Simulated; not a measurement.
**CH6GaNSi: a spread of methods and bases**

How do the results and run time of CH6GaNSi respond when the settings are drawn wide?

Program: an electronic-structure code, Gaussian basis. Level of theory: the settings change from run to run. These are calculated values, not measurements.

**1. The geometry**

The geometry comes from an earlier relaxation with PBE0-D4 in a triple-zeta def2 set; it is a stationary point, not always the lowest conformer.

10 atoms, charge 0, spin multiplicity 1.

Atoms are counted from 1 here; the program's logs count them from 0.

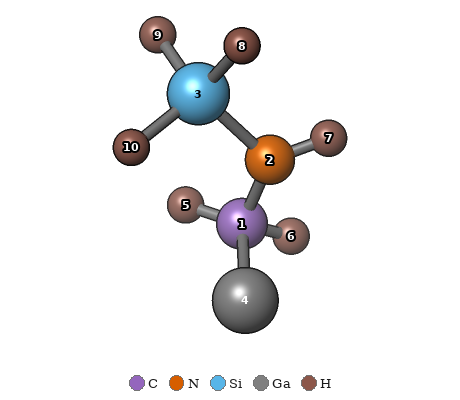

The structure; carbon purple, nitrogen orange, silicon blue, gallium grey, hydrogen brown; atoms are numbered from 1 in the order of the file.

**2. LC-wPBE/6-31G***

This run has a point charge of 2.00 e beside it.

Input file in.yaml:

```yaml
crystal:
  periodic: [false, false, false]
  atoms:
    - {symbol: C, position_ang: [-0.683972, 1.264242, 0.035871]}
    - {symbol: N, position_ang: [0.511656, 0.391146, 0.122649]}
    - {symbol: Si, position_ang: [0.347743, -1.329466, 0.068611]}
    - {symbol: Ga, position_ang: [-0.155877, 1.336818, -1.968271]}
    - {symbol: H, position_ang: [-1.579642, 0.785426, 0.438095]}
    - {symbol: H, position_ang: [-0.515245, 2.194545, 0.581152]}
    - {symbol: H, position_ang: [1.290903, 0.771670, 0.636755]}
    - {symbol: H, position_ang: [1.703255, -1.923863, -0.030367]}
    - {symbol: H, position_ang: [-0.364375, -1.893432, 1.252079]}
    - {symbol: H, position_ang: [-0.471346, -1.648185, -1.133676]}
basis:
  gaussian: {orbitals: "6-31G*", point_charges: [{charge: 2.00, position_ang: [5.523, -0.936, -0.465]}]}
hamiltonian: {xc: {name: LC-wPBE}}
output: {forces: true}
```

Command:

```bash
$ dft run in.yaml --threads 4 --pin off --events-out ev --progress --plain --max-ram 10444MiB
```

The log of the run (excerpt; [...] marks lines left out):

```text
Functional definition: LC-wPBE
  name "LC-wPBE"
  cite "Vydrov & Scuseria, J. Chem. Phys. 125, 234109 (2006) doi:10.1063/1.2409292"
  cite "Heyd & Scuseria, J. Chem. Phys. 120, 7274 (2004) doi:10.1063/1.1668634"
  cite "Ernzerhof & Perdew, J. Chem. Phys. 109, 3313 (1998) doi:10.1063/1.476928"
  cite "Perdew, Burke & Ernzerhof, Phys. Rev. Lett. 77, 3865 (1996) doi:10.1103/PhysRevLett.77.3865"
  parent pbe
[...]
1209 factors; their error is unknown
369 factors; integrals over basis functions are off by at most 1.6e-5 eV
[...]
mean field -62860.94425213 eV, -2310.0970925876 hartree, gradient 6.8e-5 eV, S^2 0.000000; 0 other end points of the search recorded, 0 dependent functions left out
[...]
reference -62860.94425214 eV, -2310.0970925878 hartree; 32, 32 occupied and 64, 64 virtual orbitals, 1209 factors
Total energy: -62860.94425214 eV, -2310.0970925878 hartree
Atom 0 at    -0.683972     1.264242     0.035871 Å, force    -0.060867     0.041429    -0.590548 eV/Å
Atom 1 at     0.511656     0.391146     0.122649 Å, force     0.690681    -0.114147     0.130949 eV/Å
Atom 2 at     0.347743    -1.329466     0.068611 Å, force    -1.406571    -0.017962     0.133958 eV/Å
Atom 3 at    -0.155877     1.336818    -1.968271 Å, force    -0.131319     0.095927     0.306631 eV/Å
Atom 4 at    -1.579642     0.785426     0.438095 Å, force     0.013366    -0.012563    -0.046605 eV/Å
Atom 5 at    -0.515245     2.194545     0.581152 Å, force     0.033134    -0.001516    -0.022584 eV/Å
Atom 6 at     1.290903     0.771670     0.636755 Å, force    -0.120266     0.174866     0.268252 eV/Å
Atom 7 at     1.703255    -1.923863    -0.030367 Å, force     0.597523    -0.020396    -0.033350 eV/Å
Atom 8 at    -0.364375    -1.893432     1.252079 Å, force     0.295630    -0.050160    -0.096300 eV/Å
Atom 9 at    -0.471346    -1.648185    -1.133676 Å, force     0.265697    -0.050357     0.045881 eV/Å
Dipole moment:    -0.486253     0.209688     0.384818 e Å
```

Run time: 3.8 s. Hardware: 4 threads of Intel Xeon at 2.50GHz, shared host.

Largest force 1.413 eV/Å, dipole 3.14 D.

**3. SVWN5/6-31G***

This run has atoms shaken by 0.08 Å, relativity set to scalar, high accuracy, the search for lower states set to full.

Input file in.yaml:

```yaml
crystal:
  periodic: [false, false, false]
  atoms:
    - {symbol: C, position_ang: [-0.720200, 1.258711, 0.057573]}
    - {symbol: N, position_ang: [0.242483, 0.409129, 0.064547]}
    - {symbol: Si, position_ang: [0.388010, -1.387625, 0.016507]}
    - {symbol: Ga, position_ang: [-0.192623, 1.318352, -1.896213]}
    - {symbol: H, position_ang: [-1.686407, 0.745676, 0.353758]}
    - {symbol: H, position_ang: [-0.402590, 2.201504, 0.527115]}
    - {symbol: H, position_ang: [1.309627, 0.685882, 0.771350]}
    - {symbol: H, position_ang: [1.862725, -1.866997, -0.019754]}
    - {symbol: H, position_ang: [-0.174227, -2.035567, 1.183837]}
    - {symbol: H, position_ang: [-0.487929, -1.562261, -1.052100]}
basis:
  gaussian: {orbitals: "6-31G*"}
hamiltonian: {xc: {name: SVWN5}, pseudopotentials: {relativity: scalar}}
accuracy: high
scf: {lower_state_search: full}
output: {forces: true}
```

The command is unchanged.

The log of the run (excerpt; [...] marks lines left out):

```text
Functional definition: SVWN5
  name "SVWN5"
  cite "Dirac, Proc. Camb. Phil. Soc. 26, 376 (1930) doi:10.1017/S0305004100016108"
  cite "Slater, Phys. Rev. 81, 385 (1951) doi:10.1103/PhysRev.81.385"
  cite "Vosko, Wilk & Nusair, Can. J. Phys. 58, 1200 (1980) doi:10.1139/p80-159"
[...]
2135 factors; integrals over basis functions are off by at most 4.7e-9 eV
[...]
mean field -63162.99969366 eV, -2321.1974253232 hartree, gradient 4.6e-8 eV, S^2 0.000000; 0 other end points of the search recorded, 0 dependent functions left out
[...]
reference -63162.99969774 eV, -2321.1974254729 hartree; 32, 32 occupied and 64, 64 virtual orbitals, 2135 factors
Total energy: -63162.99969774 eV, -2321.1974254729 hartree
Relativity: scalar
Atom 0 at    -0.720200     1.258711     0.057573 Å, force    -6.161521     3.296621     0.669417 eV/Å
Atom 1 at     0.242483     0.409129     0.064547 Å, force    11.095738    -5.154036     2.392844 eV/Å
Atom 2 at     0.388010    -1.387625     0.016507 Å, force     1.454260     1.921703     0.813874 eV/Å
Atom 3 at    -0.192623     1.318352    -1.896213 Å, force     0.298612     0.043592    -0.889243 eV/Å
Atom 4 at    -1.686407     0.745676     0.353758 Å, force     0.206607     1.350645     0.292237 eV/Å
Atom 5 at    -0.402590     2.201504     0.527115 Å, force    -0.964712     0.224792     0.093317 eV/Å
Atom 6 at     1.309627     0.685882     0.771350 Å, force    -3.352848    -0.734020    -2.062055 eV/Å
Atom 7 at     1.862725    -1.866997    -0.019754 Å, force    -0.781755     0.555300    -0.291584 eV/Å
Atom 8 at    -0.174227    -2.035567     1.183837 Å, force    -0.492462    -0.529193     0.929399 eV/Å
Atom 9 at    -0.487929    -1.562261    -1.052100 Å, force    -1.301920    -0.975405    -1.948207 eV/Å
Dipole moment:     0.107698    -0.134574     0.508502 e Å
```

Run time: 10 s. Hardware: 4 threads of Intel Xeon at 2.50GHz, shared host; peak memory 0.27 GiB.

Largest force 12.466 eV/Å, dipole 2.58 D.

**4. B2GP-PLYP/ANO-RCC-VTZP**

Options: unrestricted orbitals, density fitting with cc-pVTZ-jkfit, the search for lower states set to off.

Input file in.yaml:

```yaml
crystal:
  periodic: [false, false, false]
  atoms:
    - {symbol: C, position_ang: [-0.683972, 1.264242, 0.035871]}
    - {symbol: N, position_ang: [0.511656, 0.391146, 0.122649]}
    - {symbol: Si, position_ang: [0.347743, -1.329466, 0.068611]}
    - {symbol: Ga, position_ang: [-0.155877, 1.336818, -1.968271]}
    - {symbol: H, position_ang: [-1.579642, 0.785426, 0.438095]}
    - {symbol: H, position_ang: [-0.515245, 2.194545, 0.581152]}
    - {symbol: H, position_ang: [1.290903, 0.771670, 0.636755]}
    - {symbol: H, position_ang: [1.703255, -1.923863, -0.030367]}
    - {symbol: H, position_ang: [-0.364375, -1.893432, 1.252079]}
    - {symbol: H, position_ang: [-0.471346, -1.648185, -1.133676]}
basis:
  gaussian: {orbitals: ANO-RCC-VTZP, fitting: {mean_field: cc-pVTZ-jkfit}}
magnetization: {spin_polarized: true, initial_magnetization: 0}
hamiltonian: {xc: {name: B2GP-PLYP}}
scf: {lower_state_search: off}
output: {forces: true}
```

Same command.

The log of the run (excerpt; [...] marks lines left out):

```text
Functional definition: B2GP-PLYP
  name "B2GP-PLYP"
  cite "Karton, Tarnopolsky, Lamère, Schatz & Martin, J. Phys. Chem. A 112, 12868 (2008) doi:10.1021/jp801805p"
  cite "Becke, Phys. Rev. A 38, 3098 (1988) doi:10.1103/PhysRevA.38.3098"
  cite "Lee, Yang & Parr, Phys. Rev. B 37, 785 (1988) doi:10.1103/PhysRevB.37.785"
[...]
666 factors; integrals over basis functions are off by at most 4.5e-1 eV
[...]
mean field -63387.13675387 eV, -2329.4343103602 hartree, gradient 5.4e-6 eV, S^2 0.000000; 0 other end points of the search recorded, 0 dependent functions left out
16 core orbitals not correlated: weight in the atoms' cores, before any rotation towards them, 1.000 or more for the frozen orbitals, at most 0.000 for the correlated occupied ones
reference -63387.13689424 eV, -2329.4343155189 hartree; 16, 16 occupied and 189, 189 virtual orbitals, 666 factors
[...]
Atom 1 at     0.511656     0.391146     0.122649 Å, force     0.233531    -0.005232     0.037433 eV/Å
Atom 2 at     0.347743    -1.329466     0.068611 Å, force    -0.016967    -0.287907     0.007488 eV/Å
Atom 3 at    -0.155877     1.336818    -1.968271 Å, force    -0.023933     0.022941     0.072763 eV/Å
Atom 4 at    -1.579642     0.785426     0.438095 Å, force     0.132095     0.060379    -0.059665 eV/Å
Atom 5 at    -0.515245     2.194545     0.581152 Å, force    -0.018377    -0.132135    -0.082590 eV/Å
Atom 6 at     1.290903     0.771670     0.636755 Å, force    -0.085205    -0.034981    -0.046649 eV/Å
Atom 7 at     1.703255    -1.923863    -0.030367 Å, force    -0.175329     0.070101     0.014915 eV/Å
Atom 8 at    -0.364375    -1.893432     1.252079 Å, force     0.091065     0.071116    -0.157327 eV/Å
Atom 9 at    -0.471346    -1.648185    -1.133676 Å, force     0.105962     0.044059     0.161875 eV/Å
Dipole moment:     0.066523     0.072671     0.275684 e Å
Checks for a lower state left out: starts, cluster_reference, orbital_swaps, neighbouring_geometries, increment
```

It took 45 s on 4 threads of Intel Xeon at 2.50GHz, shared host; peak memory 1.1 GiB.

Largest force 0.314 eV/Å, dipole 1.41 D, ⟨S²⟩ 0.000.

**5. revPBE0/cc-pVDZ**

This run has atoms shaken by 0.03 Å, a point charge of -1.00 e beside it.

Input file in.yaml:

```yaml
crystal:
  periodic: [false, false, false]
  atoms:
    - {symbol: C, position_ang: [-0.695777, 1.292365, 0.039008]}
    - {symbol: N, position_ang: [0.490249, 0.337014, 0.158044]}
    - {symbol: Si, position_ang: [0.358780, -1.329789, 0.059288]}
    - {symbol: Ga, position_ang: [-0.131384, 1.340411, -1.946152]}
    - {symbol: H, position_ang: [-1.620229, 0.823754, 0.425265]}
    - {symbol: H, position_ang: [-0.494849, 2.168713, 0.542858]}
    - {symbol: H, position_ang: [1.283548, 0.787074, 0.647304]}
    - {symbol: H, position_ang: [1.729916, -1.937394, 0.000446]}
    - {symbol: H, position_ang: [-0.387005, -1.905508, 1.252750]}
    - {symbol: H, position_ang: [-0.448271, -1.646920, -1.171207]}
basis:
  gaussian: {orbitals: cc-pVDZ, point_charges: [{charge: -1.00, position_ang: [5.766, 0.537, 0.824]}]}
hamiltonian: {xc: {name: revPBE0}}
output: {forces: true}
```

Launched as before.

The log of the run (excerpt; [...] marks lines left out):

```text
Functional definition: revPBE0
  name "revPBE0"
  cite "Zhang & Yang, Phys. Rev. Lett. 80, 890 (1998) doi:10.1103/PhysRevLett.80.890"
  cite "Adamo & Barone, J. Chem. Phys. 110, 6158 (1999) doi:10.1063/1.478522"
  cite "Perdew, Burke & Ernzerhof, Phys. Rev. Lett. 77, 3865 (1996) doi:10.1103/PhysRevLett.77.3865"
[...]
1032 factors; integrals over basis functions are off by at most 1.0e-3 eV
[...]
mean field -62872.48542535 eV, -2310.5212228803 hartree, gradient 2.8e-5 eV, S^2 0.000000; 0 other end points of the search recorded, 0 dependent functions left out
[...]
reference -62872.48546259 eV, -2310.5212242490 hartree; 32, 32 occupied and 71, 71 virtual orbitals, 1032 factors
Total energy: -62872.48546259 eV, -2310.5212242490 hartree
Atom 0 at    -0.695777     1.292365     0.039008 Å, force    -0.244129    -3.130349    -1.276199 eV/Å
Atom 1 at     0.490249     0.337014     0.158044 Å, force     0.160216     3.829091     0.251354 eV/Å
Atom 2 at     0.358780    -1.329789     0.059288 Å, force     0.033469    -2.359318     0.267751 eV/Å
Atom 3 at    -0.131384     1.340411    -1.946152 Å, force     0.080596    -0.053319    -0.174514 eV/Å
Atom 4 at    -1.620229     0.823754     0.425265 Å, force     0.088813     0.136652    -0.008290 eV/Å
Atom 5 at    -0.494849     2.168713     0.542858 Å, force     0.565765     2.337953     1.552326 eV/Å
Atom 6 at     1.283548     0.787074     0.647304 Å, force    -0.367618    -0.647908    -0.400621 eV/Å
Atom 7 at     1.729916    -1.937394     0.000446 Å, force    -0.151352     0.020007    -0.055553 eV/Å
Atom 8 at    -0.387005    -1.905508     1.252750 Å, force    -0.013308    -0.080690    -0.174250 eV/Å
Atom 9 at    -0.448271    -1.646920    -1.171207 Å, force    -0.058735    -0.065445    -0.001027 eV/Å
Dipole moment:     0.315699     0.123056     0.417165 e Å
```

Run time: 4.8 s. Hardware: 4 threads of Intel Xeon at 2.50GHz, shared host.

Largest force 3.841 eV/Å, dipole 2.58 D.

[end of part 1 of 2]
